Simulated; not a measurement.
# Bands, cutoff and cost in G0W0 for BiOCl (P4/nmm), part 2 of 2

Wanted: a G0W0 gap for BiOCl (P4/nmm) that is converged in bands and cutoff, or an estimate of the limit.

G0W0 on LDA, plane waves, PAW. Known limits of the many-body steps: not at the basis limit; no spin-orbit coupling; coarse k mesh.

So far. Step 4 (878 empty bands, screening to 230 eV): Against the run with 4×4×2 mesh, 408 empty bands, screening to 138 eV, the gap moves by +0.14 eV. Step 5 (Changing the frequency model: 4×4×2 mesh, 878 empty …): Against the run with 4×4×2 mesh, 878 empty bands, screening to 230 eV, the gap moves by −0.08 eV.

### Step 6. Changing the files and raising the bands: 4×4×2 mesh, 1302 empty bands, screening to 299 eV, hard PAW files

Other atomic data (hard PAW) test the pseudisation: the cutoff goes from 420 to 930 eV and the valence electrons from 56 to 72, which opens shells that were frozen. Bands and screening cutoff change too, so the step is no clean test of the files.

input.yaml

```yaml
crystal:
  lattice:
    - [3.88551, 0.0, 0.0]
    - [0.0, 3.88551, 0.0]
    - [0.0, 0.0, 7.3489]
  atoms:
    - { symbol: Bi, position: [0.5, 0.0, 0.32904] }
    - { symbol: Bi, position: [0.0, 0.5, 0.67096] }
    - { symbol: Cl, position: [0.0, 0.5, 0.1472] }
    - { symbol: Cl, position: [0.5, 0.0, 0.8528] }
    - { symbol: O, position: [0.0, 0.0, 0.5] }
    - { symbol: O, position: [0.5, 0.5, 0.5] }
kpoints:
  mp_grid: { grid: [4, 4, 2] }
hamiltonian:
  xc: lda
  pseudopotentials: { kind: paw, source: dft }
scf:
  occupations: { method: fixed }
gw:
  n_empty_bands: 1302
  ecut_chi: 299.0
  qp_bands: [v2, c2]
  qp_kpoints: band_edges
  screening: { model: contour_deformation }
```

Launch:

```
$ dft run input.yaml --threads 3 --pin off --max-ram 64512MiB --backend cuda --events-out ev --progress --plain --runs-dir out --devices 1 --max-vram 24GiB  # rebuilt from the run's record
```

Numbers of over 12 decimals in the logs are rounded to 6 here.

Log:

```text
GPUs: using 1 of 1 available (devices: 1).
[...]
GPU FFT provider: cuFFT
GPU libraries: cuBLAS 13.8.2, cuFFT 12.4.0, cuSOLVER 12.3.4
Crystal: 6 atoms, lattice volume = 110.948 Å³
Basis set: ecut = 930 eV, 7193 PW (Γ)
Bands: 44, of which v1, the nominal top of the filled ones, is band 36 counted from 1 (35 counted from 0)
Symmetry: 16 space group operations
[...]
k-points: 12 of 32
[...]
1    38     11.3331    -9.5004    -4.1049   -14.1687  0.8141    11.8995    11.8965  root
[...]
11    35      7.8281   -26.1272     4.1386   -21.4120  0.7202     7.2463     7.2516  root
    11    36      7.8281   -26.1272     4.1386   -21.4120  0.7202     7.2463     7.2516  root
    11    37     12.9336   -12.2072    -4.0759   -16.7743  0.7899    13.4273    13.4248  root
    11    38     12.9336   -12.2072    -4.0759   -16.7743  0.7899    13.4273    13.4248  root
[key lines of the parts left out:]
SCF converged after 9 iterations
Free energy (F): -34721.193570 eV
Fermi energy:    8.417407 eV
```

Run time: 83 s. Hardware: 1 × NVIDIA H100 80GB HBM3 (shared by 3 runs) with 3 threads of AMD EPYC 7R13 (Zen 3), shared host; peak memory 6.3 GiB; 2.8 min of CPU time.

Numbers from this step:

```yaml
bands_summed: 1338
rpa_eps_infinity_on_this_mesh_eigenvalues: 5.272, 6.588, 6.588
plane_waves_in_the_screening_matrix: 1301
g0w0_gap_on_the_mesh: 3.801 eV
k_of_the_valence_top: 0, -0.5, 0
k_of_the_conduction_bottom: 0, 0, -0.5
starting_gap_on_the_mesh: 2.578 eV
least_direct_g0w0_gap_on_the_computed_points: 4.030 eV
```

Against the run with 4×4×2 mesh, 878 empty bands, screening to 230 eV, the gap moves by +0.002 eV.

### Step 7. The runs together

Times are wall times on 1 × NVIDIA H100 80GB HBM3 (shared by 3 runs) with 3 threads of AMD EPYC 7R13 (Zen 3), shared host, good to a factor of about two.

| mesh | files | frequency | bands summed | cutoff (eV) | start (eV) | G0W0 (eV) | time | host memory (GiB) |
| --- | --- | --- | --- | --- | --- | --- | --- | --- |
| 4×4×2 | default PAW | contour deformation | 172 | 69 | 2.570 | 3.506 | 5.4 s | 1.2 |
| 4×4×2 | default PAW | contour deformation | 436 | 138 | 2.570 | 3.656 | 12 s | 1.6 |
| 4×4×2 | default PAW | contour deformation | 906 | 230 | 2.570 | 3.799 | 30 s | 2.9 |
| 4×4×2 | default PAW | plasmon pole | 906 | 230 | 2.570 | 3.717 | 54 s | 3.5 |
| 4×4×2 | hard PAW | contour deformation | 1338 | 299 | 2.578 | 3.801 | 83 s | 6.3 |

How the two edges are built up, in eV (the quasiparticle level is the starting level plus Σx plus Σc less Vxc):

| run | edge | start | Σx | Σc | Vxc | Z | QP |
| --- | --- | --- | --- | --- | --- | --- | --- |
| 172 bands | valence top | 7.42 | -22.85 | 3.23 | -19.65 | 0.76 | 7.45 |
| 172 bands | conduction bottom | 10.09 | -9.93 | -3.41 | -14.22 | 0.81 | 10.96 |
| 436 bands | valence top | 7.42 | -22.85 | 2.83 | -19.65 | 0.75 | 7.06 |
| 436 bands | conduction bottom | 10.09 | -9.93 | -3.66 | -14.22 | 0.81 | 10.71 |
| 906 bands | valence top | 7.42 | -22.85 | 2.58 | -19.65 | 0.75 | 6.80 |
| 906 bands | conduction bottom | 10.09 | -9.93 | -3.77 | -14.22 | 0.81 | 10.60 |

 Where G0W0 reorders the edges (172 bands, 436 bands and 906 bands), the two states listed lie further apart at the start than the starting gap.

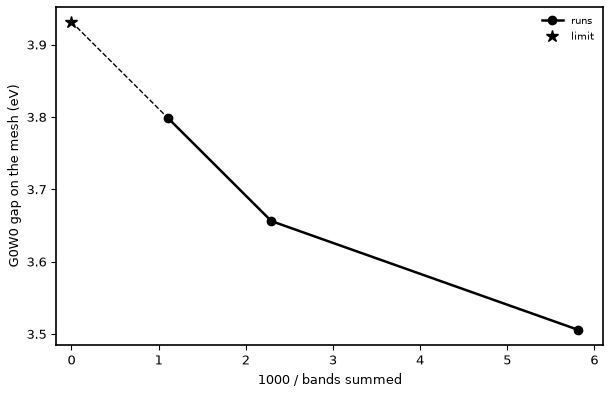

The gap against one over the number of bands; the dashed line carries the two highest rungs to the limit.

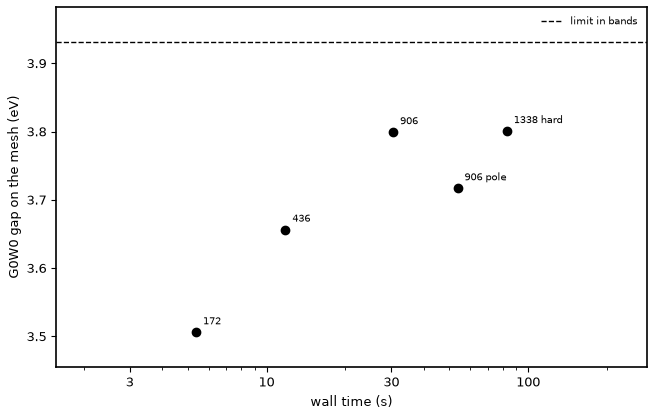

Result against wall time.

### Step 8. What came out

| Property | Result |
| --- | --- |
| 172 bands, 69 eV | 3.506 eV |
| 436 bands, 138 eV | 3.656 eV |
| 906 bands, 230 eV | 3.799 eV |
| estimated limit in bands and cutoff | 3.93 eV |
| mesh and start | 4×4×2, LDA |

**Reading.** A line in one over the bands through the two highest rungs gives 3.93 eV, +0.13 eV from the top rung; the pair below gives 3.75 eV, so the estimate is still climbing. The rungs stand 0.43 eV (172 bands), 0.28 eV (436 bands) and 0.13 eV (906 bands) from it. From 172 to 906 bands the gap moves by +0.29 eV while the time grows 5.7-fold. Σc changes by −0.65 eV at the valence top and −0.36 eV at the conduction bottom, so both edges matter. The plasmon-pole model gives −0.08 eV against contour deformation, 7 % of the correction, and saved no time in this program. With hard PAW files and 1338 bands the gap is 3.80 eV; the line for the default PAW files gives 3.84 eV at that count, a difference of −0.04 eV that holds the line's own error too. The 4×4×2 mesh misses a band edge: over a band path and its finer mesh (run apart) the LDA gap is 2.49 eV, so the G0W0 gap over the zone may lie about 0.08 eV below its value on the mesh. The 4×4×2 mesh is coarse for this cell (its supercell is 15 Å along the shortest edge). The RPA ε∞ on it, from the LDA start, is 5.28 and 6.60; such meshes misread the long-range screening, most where the gap is narrow. Where an edge is built on 6p states of lead, bismuth or thallium, scalar-relativistic gaps usually stand too wide, by a few tenths to over one eV. The many-body steps are scalar-relativistic: spin-orbit coupling is not in them.

[Paths, hosts, dates, memory and timing lines, banners, echoed tables and standing remarks are left out of the program output.]

[Logs are printed without paths, hosts, clocks, repeated set-up lines and the standing remarks that a program may print on its own settings, such as how far it seeks lower states.]

[Runs of the session that timed out or met a known fault of the program may be left out.]

[Cells called generated may have been cut or substituted from an entry of the Crystallography Open Database or the Materials Project.]

[Hosts, paths, dates, database ids (printed as entryN), source tags and the programs' standing remarks are cut or masked in the printed files.]
